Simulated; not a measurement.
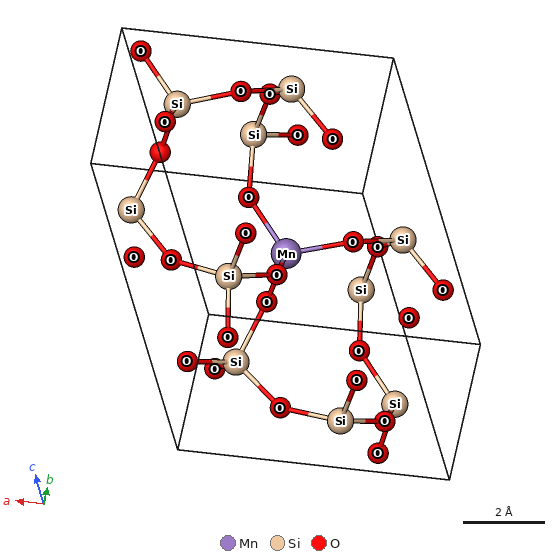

Ball-and-stick drawing of the structure, looking from a general direction. Lines trace the edges of the supercell. The host is SiO₂, in a cell of 27 sites, and the cell carries a charge of +1.

### Identify the point defect.

Manganese on a silicon site (a substitutional impurity). It is bonded to four O in a tetrahedral arrangement at about 1.7 Å.

Run with DFT PBE, scalar-relativistic, plane waves, PAW and these settings: a cutoff energy of 420 eV, k-point mesh 2×2×2, Gaussian smearing of 0.01 eV, collinear spins.

### Does the calculation give a net moment?

Yes, a net moment of 2.0 μB per cell in this solution.

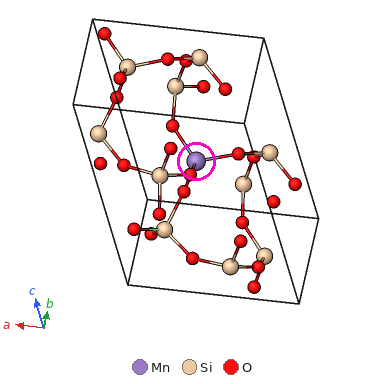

The same cell with a ring at the defect's site.

The atoms were relaxed in the host's cell with the program, DFT PBE, scalar-relativistic, plane waves, PAW.

Time and hardware: the PBE relaxation behind this (27 atoms in its input) took 52 s (wall time) on 4 threads of Intel Xeon at 2.5 GHz (Skylake/Cascade Lake), with a peak memory of 1.2 GiB. The machine was shared with other jobs. The program was a development build.
